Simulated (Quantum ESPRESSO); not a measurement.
# AlN: phonon dispersion

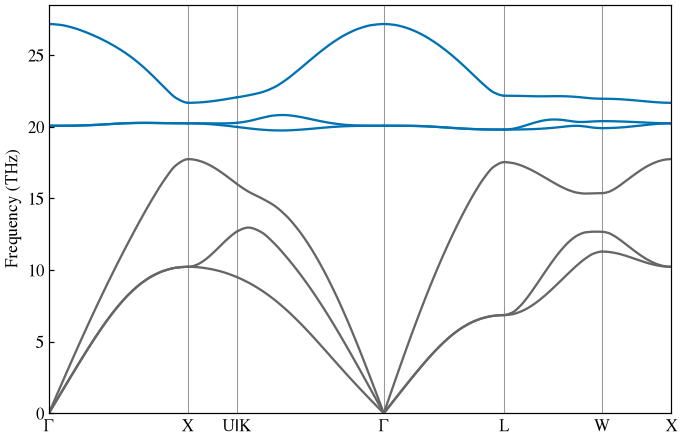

AlN in the cubic space group F4̄3m; a = 4.333 Å. The phonons were computed with LDA in Quantum ESPRESSO by linear response on a 4 × 4 × 4 mesh of wavevectors (a plane-wave cutoff of 1143 eV and 8 × 8 × 8 k-points), at the computed lattice constants. Acoustic and optical branches have colours of their own.

The primitive cell holds two atoms, which makes six branches: three acoustic ones and three optical ones. Between 17.74 and 19.74 THz there are no modes; this gap parts the acoustic from the optical branches on these lines. The slopes of the acoustic branches next to Γ give speeds of sound towards X of 7.0 km/s for the two transverse waves and 9.7 km/s for the longitudinal one.

| point | frequencies (THz) |
| --- | --- |
| Γ | 0.00 (3×), 20.07 (2×), 27.17 |
| X | 10.22 (2×), 17.74, 20.24 (2×), 21.67 |
| U, K | 9.51, 12.68, 16.02, 19.99, 20.27, 22.05 |
| L | 6.85 (2×), 17.53, 19.80 (2×), 22.17 |
| W | 11.29, 12.67, 15.37, 19.90, 20.39, 21.96 |

AlN normally takes another structure (P6₃mc).

Wall times in the study that this comes from, which may hold more runs than are used here (LDA, AlN, 2 atoms, k-mesh 8×8×8, cutoff 84 Ry), on shared hosts:

| program | run | q-mesh | hardware | wall time |
| --- | --- | --- | --- | --- |
| Quantum ESPRESSO's pw.x | SCF | – | 4 MPI ranks of Intel Xeon Platinum 8375C at 2.90GHz (Ice Lake) | 2.9 s |
| Quantum ESPRESSO's ph.x | phonons by linear response | 4×4×4 | 4 MPI ranks of Intel Xeon Platinum 8375C at 2.90GHz (Ice Lake) | 8.3 min |
| Quantum ESPRESSO's matdyn.x | phonon dispersion | 4×4×4 | 1 thread of Intel Xeon Platinum 8375C at 2.90GHz (Ice Lake) | 0.58 s |

Each time is that of one step. Some steps read the files of earlier runs, which need not all be listed here.

[This study's Quantum ESPRESSO runs used version 7.5.]
